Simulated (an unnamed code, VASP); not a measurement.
## Mg27HO27: VASP beside the unnamed code

One calculation is typed for both programs; each brings its own data sets and cutoff. How far apart do they land? The structure shown is the end of the VASP relaxation below.

Calculated with the unnamed code; plane waves, with VASP 6.6.1 beside it; single point at PBEsol.

### Step 1. Starting point

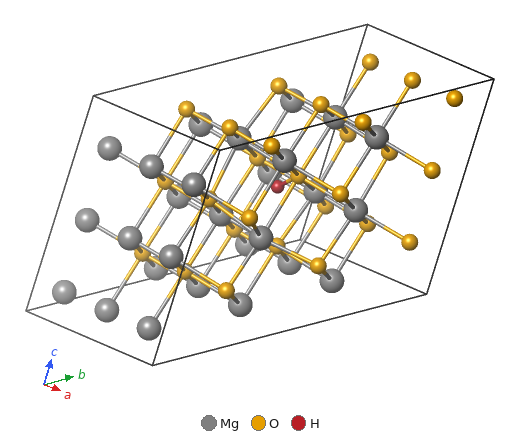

Start, viewed slightly off an axis; magnesium grey, oxygen orange, hydrogen red. Bonds to atoms that aren't drawn are left out.

The cell holds 55 atoms: 27 Mg, 27 O and 1 H. Its edges and angles: a = 8.933 Å, b = 8.933 Å, c = 8.933 Å, α = 60.0°, β = 60.0°, γ = 60.0°. It derives from MgO. Nearest the centre at fractional (0.083, 0.083, 0.083): H55 at 0.81 Å, O30 at 1.78 Å, O34 at 1.78 Å, O46 at 1.78 Å, O28 at 1.81 Å, Mg1 at 1.82 Å, Mg2 at 1.98 Å, Mg4 at 1.99 Å. The cell carries charge +1.

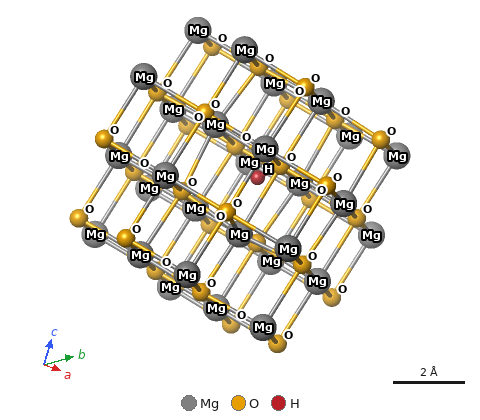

The atoms within 5 Å of the centre.

### Step 2. VASP: relaxation, PBEsol

This run makes the geometry at which the two programs are then compared.

Lines of VASP's logs that name or quote its potential files are left out.

File INCAR:

```
SYSTEM = Mg27HO27
PREC = Normal
ENCUT = 400
EDIFF = 1E-05
NELM = 120
ISMEAR = 0
SIGMA = 0.05
LREAL = Auto
ALGO = Fast
GGA = PS
NELECT = 216
LORBIT = 11
LWAVE = True
LCHARG = .TRUE.
KPAR = 4
NCORE = 2
IBRION = 2
NSW = 50
ISIF = 2
EDIFFG = -0.03
POTIM = 0.25
MAXMIX = 40
ISYM = 0
```

File POSCAR:

```
Mg27HO27
1.0
    0.0000000000      6.3167141583      6.3167141583
    6.3167141583      0.0000000000      6.3167141583
    6.3167141583      6.3167141583      0.0000000000
Mg O H
27 27 1
Direct
    0.0002904994      0.0002261832      0.0002776761
    0.9861560098      0.9864911959      0.3540492877
    0.9996665478      0.9992669509      0.6678007261
    0.9847770218      0.3556194206      0.9854678873
    0.9930461466      0.3376027085      0.3371737834
    0.9993782155      0.3325586698      0.6648436612
    0.9998402046      0.6683837333      0.9985838818
    0.9992614083      0.6649816060      0.3326058904
    0.9997872211      0.6660727960      0.6653592082
    0.3557591713      0.9846555845      0.9856411390
    0.3375366220      0.9931282098      0.3372301826
    0.3328763856      0.9989677818      0.6649852634
    0.3374996294      0.3373806567      0.9927749510
    0.3328470618      0.3328073391      0.3325843853
    0.3331422571      0.3328135060      0.6660614332
    0.3330316427      0.6649285703      0.9985314216
    0.3330224213      0.6655803707      0.3328905552
    0.3332813266      0.6660013688      0.6652793468
    0.6684718121      0.9997729599      0.9984017018
    0.6648548071      0.9993057334      0.3323479045
    0.6663441393      0.9995691886      0.6651820754
    0.6649707977      0.3331653577      0.9981073707
    0.6653675448      0.3332347272      0.3326414374
    0.6662872597      0.3329682612      0.6652132760
    0.6662174847      0.6662360748      0.9984523162
    0.6663488826      0.6664540776      0.3314487341
    0.6656434463      0.6654878371      0.6641756251
    0.1661243358      0.1663040781      0.1668129171
    0.1660912427      0.1657840426      0.4972853800
    0.1663439786      0.1666956856      0.8400324609
    0.1660330389      0.4975769538      0.1655865845
    0.1655346834      0.4993792903      0.4993974418
    0.1650392739      0.4997535426      0.8333481837
    0.1672149042      0.8392829752      0.1659010886
    0.1653104683      0.8334544747      0.4991432159
    0.1667868719      0.8335510256      0.8331287187
    0.4976754984      0.1662369684      0.1652499375
    0.4994996414      0.1652803201      0.4993078157
    0.4998665514      0.1648265879      0.8332583236
    0.4997478385      0.4996454425      0.1646585071
    0.4994810650      0.4992708285      0.4987838893
    0.4994595605      0.4994043175      0.8311646027
    0.4999710660      0.8334039378      0.1646703488
    0.4996610955      0.8321701531      0.4985848461
    0.5029163594      0.8296754269      0.8288128250
    0.8394089940      0.1668883234      0.1662819086
    0.8333204825      0.1655395945      0.4991997740
    0.8337668356      0.1666080967      0.8330746842
    0.8333744230      0.5000257777      0.1644682751
    0.8324185887      0.4995204530      0.4985575598
    0.8296696280      0.5026370322      0.8289676275
    0.8334415876      0.8334572744      0.1661148071
    0.8302213280      0.8300710897      0.5013331622
    0.8329600473      0.8327209920      0.8318829249
    0.1224131546      0.1220133559      0.1183323379
```

File KPOINTS:

```
Automatic mesh
0
Gamma
2 2 2
0 0 0
```

Potentials, in the order of the species: Mg, O and H (PBE family, release 64).

The run is started by

```bash
> mpirun -np 8 vasp_std
```

Numbers of over 12 decimals in the logs are rounded to 6 here.

Output:

```text
[banner, memory and clock lines left out]
running    8 mpi-ranks, on    1 nodes
[...]
|                                                                             |
|               ----> ADVICE to this user running VASP <----                  |
|                                                                             |
|     You enforced a specific xc type in the INCAR file but a different       |
|     [... a line on the potential file left out ...]
|     I HOPE YOU KNOW WHAT YOU ARE DOING!                                     |
|                                                                             |

 LDA part: xc-table for (Slater+PW92), standard interpolation
 POSCAR, INCAR and KPOINTS ok, starting setup
[...]
entering main loop
       N       E                     dE             d eps       ncg     rms          rms(c)
DAV:   1     0.105719866526E+04    0.10572E+04   -0.93240E+04  2240   0.118E+03
DAV:   2    -0.297550849932E+03   -0.13547E+04   -0.13268E+04  2648   0.283E+02
[...]
RMM:   8    -0.345282352544E+03    0.36505E+00   -0.12733E+00  2176   0.404E+00    0.833E-01
RMM:   9    -0.345283871667E+03   -0.15191E-02   -0.18041E-01  2176   0.954E-01    0.501E-01
[...]
RMM:  13    -0.345288353762E+03   -0.64524E-04   -0.66669E-04  1982   0.509E-02    0.222E-02
RMM:  14    -0.345288347479E+03    0.62833E-05   -0.15142E-04  2066   0.259E-02    0.377E-03
RMM:  15    -0.345288351060E+03   -0.35811E-05   -0.26302E-05  1510   0.976E-03
   1 F= -.34528835E+03 E0= -.34528835E+03  d E =-.345288E+03
[... from here on, the cycles between the ionic steps are left out ...]
   2 F= -.34528904E+03 E0= -.34528904E+03  d E =-.691552E-03
   3 F= -.34528908E+03 E0= -.34528908E+03  d E =-.726210E-03
   4 F= -.34528961E+03 E0= -.34528961E+03  d E =-.529194E-03
   5 F= -.34528987E+03 E0= -.34528987E+03  d E =-.794557E-03
   6 F= -.34529015E+03 E0= -.34529015E+03  d E =-.280937E-03
   7 F= -.34529046E+03 E0= -.34529046E+03  d E =-.588581E-03
   8 F= -.34529064E+03 E0= -.34529064E+03  d E =-.175185E-03
 trial-energy change:   -0.000175  1 .order   -0.000168   -0.000195   -0.000141
 step:   4.6913(harm=  4.6913)  dis= 0.00174  next Energy=  -345.290814 (dE=-0.354E-03)
 reached required accuracy - stopping structural energy minimisation
 writing wavefunctions
```

Hardware: 8 MPI ranks of AMD EPYC 7R43 (Zen 3), shared host.

OUTCAR, selected parts (step 2):

```text
  Total      -21.0576574    -21.0717104    -21.2154592     -1.8682224     -1.7463445     -1.7528812
  in kB      -66.9294056    -66.9740716    -67.4309610     -5.9379356     -5.5505605     -5.5713364
  external PRESSURE =     -67.1114794 kB  Pullay stress =       0.0000000 kB

 POSITION                                       TOTAL-FORCE (eV/Angst)
 -----------------------------------------------------------------------------------
      6.31838      6.31909      0.00597         0.003839     -0.000055     -0.007231
      8.46567      8.46678     12.45934         0.010697      0.001336     -0.006670
     10.53240     10.53266     12.62723        -0.003401     -0.003712      0.000661
      8.46915     12.44941      8.47143         0.011332     -0.002653     -0.001776
      4.26265      8.40239      8.40615        -0.001426     -0.006730     -0.003898
      6.30152     10.50872      8.41567        -0.000473     -0.000618     -0.000654
     10.53259     12.62328     10.53608         0.000494      0.004750     -0.003213
      6.30077      8.41229     10.51411         0.000213     -0.001419     -0.006763
      8.41171     10.51648     10.52241        -0.001882      0.003572     -0.001169
     12.44824      8.46925      8.47170         0.000442      0.013700     -0.001357
      8.40150      4.26297      8.40631        -0.001643     -0.000586     -0.003506
     10.50786      6.30187      8.41567         0.000991     -0.000507      0.000420
      8.40231      8.40282      4.26555        -0.000862     -0.000908     -0.003850
      4.20039      4.20089      4.20319        -0.001181     -0.001995      0.006451
[...]
-----------------------------------------------------------------------------------
    total drift:                                0.025495      0.027360      0.019161

  FREE ENERGIE OF THE ION-ELECTRON SYSTEM (eV)
  ---------------------------------------------------
  free  energy   TOTEN  =      -345.2906355922 eV

  energy  without entropy=     -345.2906355922  energy(sigma->0) =     -345.29063559

 reached required accuracy - stopping structural energy minimisation

[... 1 further part left out ...]
```

(Continued in part 2 of 2.)

[Lines on the potential files, build, host, timing and source positions are cut from VASP's logs without a mark.]

[Logs are printed without paths, hosts, clocks, repeated set-up lines and the standing remarks that a program may print on its own settings, such as how far it seeks lower states.]

[Hosts, paths, dates, database ids (printed as entryN), source tags and the programs' standing remarks are cut or masked in the printed files.]
